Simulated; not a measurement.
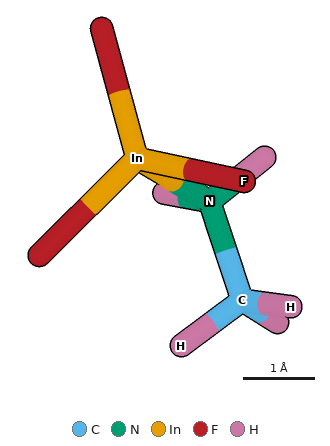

**Figure 1.** The starting structure (stick view, seen at a tilt). Sticks mark near contacts. Bond lengths as drawn: C–H 1.09 Å, C–N 1.48 Å, F–In 1.95 Å, H–N 1.02 Å and In–N 2.26 Å.

## Molecular dynamics of CH$_{5}$F$_{3}$InN (part 1 of 2)

System: CH$_{5}$F$_{3}$InN, SMILES C[NH2+][In-]([F])([F])[F].
Method: RKS BLYP-d4/def2-SVP.

The geometry comes from this level: PBE0-D4/def2-TZVP.

**What the program printed**
```
Functional definition: BLYP
  name "BLYP"
  cite "Becke, Phys. Rev. A 38, 3098 (1988) doi:10.1103/PhysRevA.38.3098"
  cite "Lee, Yang & Parr, Phys. Rev. B 37, 785 (1988) doi:10.1103/PhysRevB.37.785"
  parameter beta = 0.0042
  parameter a = 0.04918
  parameter b = 0.132
  parameter c = 0.2533
  parameter d = 0.349
  exchange = b88_x(beta = beta)
  correlation = lyp_c(a = a, b = b, c = c, d = d)
1380 factors; their error is unknown
mean field evaluation 1: about -15909.1683 eV, gradient 8.9e1 eV
mean field evaluation 2: about -15851.3429 eV, gradient 2.0e2 eV
mean field evaluation 4: about -15923.7673 eV, gradient 1.3e1 eV
mean field evaluation 8: about -15924.0904 eV, gradient 2.2e-1 eV
mean field evaluation 16: about -15924.0273 eV, gradient 2.6e-3 eV
mean field -15924.02725153 eV, -585.1972078003 hartree, gradient 5.5e-5 eV, S^2 0.000000; 0 other end points of the search recorded, 0 dependent functions left out
the calculation of the forces begins
reference -15924.02764606 eV, -585.1972222991 hartree; 33, 33 occupied and 88, 88 virtual orbitals, 1380 factors
md step     0: t =     0.00 fs  T =   454.5 K  F+E_penalty+E_count = -15924.47106118 eV  E_kin = 0.646300 eV  (29 SCF iters)
these checks for a lower state are left out or cut short: starts, cluster_reference, orbital_swaps, neighbouring_geometries, increment
1380 factors; their error is unknown
mean field -15924.03216301 eV, -585.1973882939 hartree, gradient 2.3e-5 eV, S^2 0.000000; 0 other end points of the search recorded, 0 dependent functions left out
[... from here on the field's lines of each further geometry are left out, up to the last ...]
md step     1: t =     0.50 fs  T =   473.7 K  F+E_penalty+E_count = -15924.47580155 eV  E_kin = 0.673594 eV  (33 SCF iters, 3 dispersion substeps)
md step     2: t =     1.00 fs  T =   493.6 K  F+E_penalty+E_count = -15924.46582140 eV  E_kin = 0.701887 eV  (32 SCF iters, 3 dispersion substeps)
md step     3: t =     1.50 fs  T =   463.4 K  F+E_penalty+E_count = -15924.43760897 eV  E_kin = 0.658838 eV  (32 SCF iters, 3 dispersion substeps)
md step     4: t =     2.00 fs  T =   408.9 K  F+E_penalty+E_count = -15924.39492098 eV  E_kin = 0.581394 eV  (32 SCF iters, 3 dispersion substeps)
md step     5: t =     2.50 fs  T =   367.2 K  F+E_penalty+E_count = -15924.34515008 eV  E_kin = 0.522163 eV  (32 SCF iters, 3 dispersion substeps)
md step     6: t =     3.00 fs  T =   335.6 K  F+E_penalty+E_count = -15924.29600276 eV  E_kin = 0.477202 eV  (32 SCF iters, 3 dispersion substeps)
md step     7: t =     3.50 fs  T =   323.8 K  F+E_penalty+E_count = -15924.25221310 eV  E_kin = 0.460438 eV  (33 SCF iters, 3 dispersion substeps)
md step     8: t =     4.00 fs  T =   317.7 K  F+E_penalty+E_count = -15924.21539471 eV  E_kin = 0.451728 eV  (33 SCF iters, 3 dispersion substeps)
md step     9: t =     4.50 fs  T =   328.8 K  F+E_penalty+E_count = -15924.18732577 eV  E_kin = 0.467525 eV  (33 SCF iters, 3 dispersion substeps)
md step    10: t =     5.00 fs  T =   313.6 K  F+E_penalty+E_count = -15924.16726772 eV  E_kin = 0.445826 eV  (33 SCF iters, 3 dispersion substeps)
md step    11: t =     5.50 fs  T =   309.7 K  F+E_penalty+E_count = -15924.15801484 eV  E_kin = 0.440335 eV  (32 SCF iters, 3 dispersion substeps)
md step    12: t =     6.00 fs  T =   297.5 K  F+E_penalty+E_count = -15924.16116997 eV  E_kin = 0.423072 eV  (33 SCF iters, 3 dispersion substeps)
md step    13: t =     6.50 fs  T =   324.5 K  F+E_penalty+E_count = -15924.17265929 eV  E_kin = 0.461381 eV  (33 SCF iters, 3 dispersion substeps)
md step    14: t =     7.00 fs  T =   353.4 K  F+E_penalty+E_count = -15924.18615771 eV  E_kin = 0.502488 eV  (33 SCF iters, 3 dispersion substeps)
md step    15: t =     7.50 fs  T =   352.0 K  F+E_penalty+E_count = -15924.19290971 eV  E_kin = 0.500494 eV  (33 SCF iters, 3 dispersion substeps)
md step    16: t =     8.00 fs  T =   358.3 K  F+E_penalty+E_count = -15924.19024355 eV  E_kin = 0.509494 eV  (32 SCF iters, 3 dispersion substeps)
md step    17: t =     8.50 fs  T =   351.4 K  F+E_penalty+E_count = -15924.17893462 eV  E_kin = 0.499686 eV  (30 SCF iters, 3 dispersion substeps)
md step    18: t =     9.00 fs  T =   338.4 K  F+E_penalty+E_count = -15924.16678414 eV  E_kin = 0.481217 eV  (32 SCF iters, 3 dispersion substeps)
md step    19: t =     9.50 fs  T =   335.2 K  F+E_penalty+E_count = -15924.16426040 eV  E_kin = 0.476647 eV  (33 SCF iters, 3 dispersion substeps)
the calculation of the forces begins
reference -15923.73916834 eV, -585.1866209383 hartree; 33, 33 occupied and 88, 88 virtual orbitals, 1380 factors
1380 factors; their error is unknown
mean field evaluation 192: about -15923.8013 eV, gradient 2.3e-2 eV
mean field -15923.73877260 eV, -585.1866063954 hartree, gradient 3.1e-5 eV, S^2 0.000000; 1 other end points of the search recorded, 0 dependent functions left out
the calculation of the forces begins
reference -15923.73916834 eV, -585.1866209383 hartree; 33, 33 occupied and 88, 88 virtual orbitals, 1380 factors
md step    20: t =    10.00 fs  T =   352.1 K  F+E_penalty+E_count = -15924.17884098 eV  E_kin = 0.500592 eV  (31 SCF iters, 3 dispersion substeps)
```

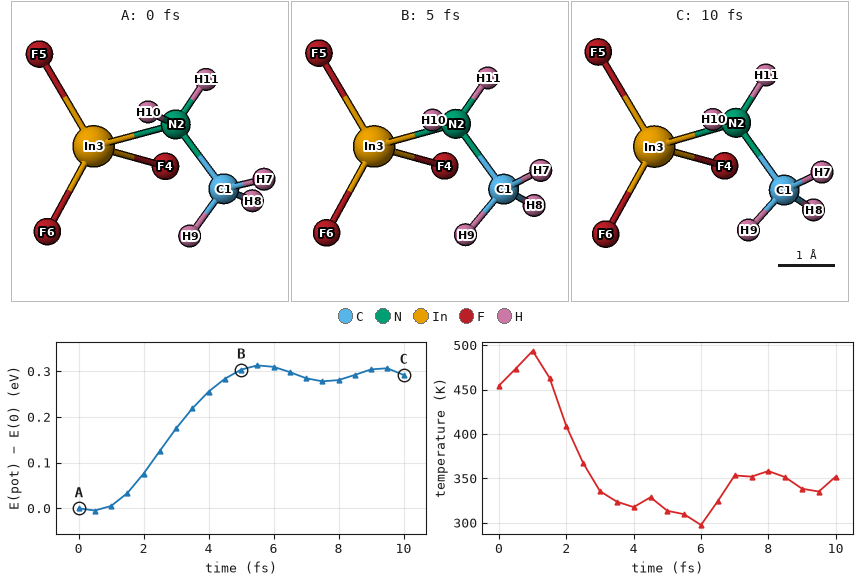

**Figure 2.** Frames of the molecular dynamics (ball-and-stick, seen at a tilt) above the curves, on which the letters mark them. The trajectory kept here has 21 frames over 10 fs. The temperature starts at 455 K, ranges from 298 to 494 K and averages 335 K over the second half. The potential energy ends 0.292 eV above its first value. After an unweighted best fit of the last frame on the first, the root-mean-square displacement is 0.11 Å, and H10 has moved furthest (0.17 Å).

```
Total energy: -15924.17923672 eV, -585.2027931529 hartree
Atom 0 at    -0.010888    -1.201662     0.818255 Å, force     0.828950    -0.175217    -1.658935 eV/Å
Atom 1 at     0.723031    -0.330407    -0.188432 Å, force    -1.130855    -0.795322     0.048973 eV/Å
Atom 2 at    -0.571560     1.412259    -0.758875 Å, force     1.187568     1.692677     0.470236 eV/Å
Atom 3 at    -2.019509     0.388532    -1.477374 Å, force    -1.386048    -0.973911    -0.642092 eV/Å
Atom 4 at     0.639392     2.383688    -2.018467 Å, force    -0.143865    -0.086250     0.141610 eV/Å
Atom 5 at    -0.825712     2.182165     1.077406 Å, force     0.076346    -0.192399    -0.232454 eV/Å
Atom 6 at     0.668773    -2.011739     0.984881 Å, force     0.391999    -1.319713     0.596906 eV/Å
Atom 7 at    -0.977441    -1.573721     0.493681 Å, force    -0.558544     0.081146    -0.431560 eV/Å
Atom 8 at    -0.074841    -0.611030     1.692459 Å, force    -0.486606     0.909516     1.471444 eV/Å
Atom 9 at     1.504205    -0.064716     0.374418 Å, force     1.410570     0.877030     0.194236 eV/Å
Atom 10 at     1.100504    -0.863337    -0.988581 Å, force    -0.189516    -0.017557     0.041635 eV/Å
Dipole moment:     0.702708    -1.143941     0.403211 e Å
```

**Trajectory as extended XYZ (Å, eV, eV/Å), 21 frames, from step=0 to step=20**
```
11
Properties=species:S:1:pos:R:3:forces:R:3 step=0 time_fs=0.0 energy=-15924.47106 temperature=454.5
C     0.0369   -1.1562    0.8496    0.0393  -0.0501   0.0157
N     0.7301   -0.3152   -0.1454   -0.1490  -0.0458   0.1125
In   -0.5692    1.4208   -0.7672   -0.1069   0.2185  -0.1063
F    -2.0637    0.3547   -1.4263   -0.6813  -0.5233  -0.2772
F     0.5715    2.3243   -2.0584    0.5451   0.4265  -0.6136
F    -0.7653    2.1982    1.0110   -0.0871   0.3213   0.8380
H     0.6500   -2.0030    1.1627    0.2911  -0.4683   0.1986
H    -0.8921   -1.5199    0.4119   -0.4883  -0.1502  -0.2215
H    -0.2070   -0.5421    1.7157   -0.1502   0.3315   0.4215
H     1.6016    0.0416    0.2339    0.5947   0.2580   0.1998
H     0.9724   -0.8602   -0.9670    0.1927  -0.3181  -0.5675
11
Properties=species:S:1:pos:R:3:forces:R:3 step=1 time_fs=0.5 energy=-15924.47580 temperature=473.7
C     0.0347   -1.1578    0.8459    0.1139   0.0731   0.3478
N     0.7291   -0.3156   -0.1468    0.0174  -0.1359  -0.0748
In   -0.5694    1.4205   -0.7671   -0.0171   0.3068  -0.0544
F    -2.0606    0.3573   -1.4286   -0.7421  -0.5669  -0.3045
F     0.5740    2.3269   -2.0564    0.5209   0.4132  -0.5880
F    -0.7686    2.1973    1.0139   -0.0800   0.2947   0.7824
H     0.6703   -1.9951    1.1481    0.1424  -0.4679   0.2124
H    -0.8966   -1.5228    0.4143   -0.4743  -0.1624  -0.1981
H    -0.1965   -0.5401    1.7274   -0.1072   0.1076   0.1016
H     1.5980    0.0324    0.2573    0.4709   0.2139   0.0138
H     0.9755   -0.8687   -0.9730    0.1552  -0.0763  -0.2382
11
Properties=species:S:1:pos:R:3:forces:R:3 step=2 time_fs=1.0 energy=-15924.46582 temperature=493.6
C     0.0323   -1.1588    0.8421    0.1781   0.0947   0.6304
N     0.7282   -0.3159   -0.1485    0.2586  -0.2078  -0.2247
In   -0.5697    1.4201   -0.7670    0.0829   0.4045  -0.0071
F    -2.0574    0.3598   -1.4308   -0.8058  -0.6126  -0.3336
F     0.5768    2.3297   -2.0545    0.4895   0.3944  -0.5549
F    -0.7718    2.1965    1.0170   -0.0726   0.2671   0.7250
H     0.6912   -1.9879    1.1343   -0.0523  -0.4186   0.2116
H    -0.9025   -1.5260    0.4144   -0.3941  -0.1517  -0.1397
H    -0.1868   -0.5378    1.7385   -0.0797  -0.0949  -0.1970
H     1.5952    0.0232    0.2825    0.2844   0.1489  -0.2222
H     0.9789   -0.8776   -0.9807    0.1110   0.1760   0.1121
11
Properties=species:S:1:pos:R:3:forces:R:3 step=3 time_fs=1.5 energy=-15924.43761 temperature=463.4
C     0.0300   -1.1598    0.8383    0.2416   0.0710   0.8936
N     0.7271   -0.3164   -0.1506    0.5530  -0.2407  -0.3004
In   -0.5699    1.4196   -0.7667    0.1862   0.5068   0.0373
F    -2.0540    0.3623   -1.4332   -0.8726  -0.6604  -0.3644
F     0.5794    2.3326   -2.0527    0.4565   0.3739  -0.5201
F    -0.7747    2.1958    1.0201   -0.0653   0.2406   0.6703
H     0.7110   -1.9820    1.1214   -0.2626  -0.3472   0.2039
H    -0.9089   -1.5293    0.4138   -0.2936  -0.1307  -0.0714
H    -0.1769   -0.5347    1.7489   -0.0653  -0.2867  -0.4810
H     1.5933    0.0136    0.3082    0.0554   0.0781  -0.4898
H     0.9834   -0.8853   -0.9882    0.0667   0.3952   0.4218
11
Properties=species:S:1:pos:R:3:forces:R:3 step=4 time_fs=2.0 energy=-15924.39492 temperature=408.9
C     0.0279   -1.1606    0.8346    0.3438   0.0095   1.1550
N     0.7260   -0.3170   -0.1527    0.8055  -0.2506  -0.3126
In   -0.5702    1.4190   -0.7663    0.2872   0.6082   0.0730
F    -2.0509    0.3647   -1.4355   -0.9344  -0.7048  -0.3932
F     0.5820    2.3355   -2.0511    0.4204   0.3500  -0.4814
F    -0.7775    2.1950    1.0231   -0.0583   0.2157   0.6190
H     0.7297   -1.9783    1.1099   -0.4927  -0.2432   0.1852
H    -0.9154   -1.5326    0.4139   -0.1961  -0.1044  -0.0083
H    -0.1658   -0.5308    1.7589   -0.0664  -0.4668  -0.7437
H     1.5916    0.0033    0.3315   -0.1443   0.0286  -0.7393
H     0.9872   -0.8921   -0.9941    0.0352   0.5578   0.6463
11
Properties=species:S:1:pos:R:3:forces:R:3 step=5 time_fs=2.5 energy=-15924.34515 temperature=367.2
C     0.0255   -1.1616    0.8314    0.4719  -0.0534   1.3745
N     0.7251   -0.3180   -0.1552    0.9877  -0.2149  -0.2309
In   -0.5704    1.4182   -0.7659    0.3821   0.7067   0.1054
F    -2.0480    0.3669   -1.4380   -0.9900  -0.7446  -0.4197
F     0.5847    2.3384   -2.0496    0.3825   0.3238  -0.4404
F    -0.7802    2.1944    1.0260   -0.0509   0.1906   0.5672
H     0.7467   -1.9759    1.0990   -0.7162  -0.1383   0.1686
H    -0.9221   -1.5360    0.4145   -0.1010  -0.0722   0.0527
H    -0.1534   -0.5263    1.7678   -0.0855  -0.6314  -0.9733
H     1.5898   -0.0065    0.3513   -0.3097  -0.0041  -0.9599
H     0.9899   -0.8964   -0.9979    0.0291   0.6378   0.7558
11
Properties=species:S:1:pos:R:3:forces:R:3 step=6 time_fs=3.0 energy=-15924.29600 temperature=335.6
C     0.0231   -1.1630    0.8287    0.5932  -0.1217   1.5155
N     0.7244   -0.3188   -0.1581    1.0941  -0.1277  -0.0279
In   -0.5706    1.4175   -0.7656    0.4697   0.8032   0.1407
F    -2.0455    0.3691   -1.4404   -1.0430  -0.7820  -0.4451
F     0.5873    2.3413   -2.0481    0.3465   0.2986  -0.4012
F    -0.7828    2.1938    1.0290   -0.0430   0.1642   0.5131
H     0.7612   -1.9753    1.0881   -0.9183  -0.0422   0.1584
H    -0.9296   -1.5395    0.4156    0.0085  -0.0290   0.1145
H    -0.1405   -0.5223    1.7750   -0.1193  -0.7661  -1.1498
H     1.5874   -0.0154    0.3687   -0.4409  -0.0202  -1.1490
H     0.9927   -0.8976   -0.9982    0.0527   0.6230   0.7309
11
Properties=species:S:1:pos:R:3:forces:R:3 step=7 time_fs=3.5 energy=-15924.25221 temperature=323.8
C     0.0207   -1.1645    0.8264    0.6640  -0.2032   1.5600
N     0.7239   -0.3192   -0.1612    1.1418  -0.0476   0.2242
In   -0.5707    1.4167   -0.7653    0.5429   0.8951   0.1791
F    -2.0432    0.3710   -1.4429   -1.0869  -0.8123  -0.4666
F     0.5900    2.3444   -2.0464    0.3127   0.2747  -0.3644
F    -0.7856    2.1932    1.0322   -0.0344   0.1348   0.4534
H     0.7724   -1.9761    1.0771   -1.0804   0.0377   0.1581
H    -0.9382   -1.5438    0.4171    0.1450   0.0323   0.1777
H    -0.1284   -0.5194    1.7791   -0.1607  -0.8618  -1.2576
H     1.5843   -0.0246    0.3840   -0.5289  -0.0120  -1.3007
H     0.9966   -0.8972   -0.9961    0.0849   0.5624   0.6369
```

Cost: the run behind this (11 atoms in its input) took 33 s (wall time) on 4 threads of Arm Neoverse V1. The command was `dft run in.yaml --threads 4 --pin off --events-out ev --progress --plain --max-ram 11315MiB`. The host was shared, and the program was a development build.
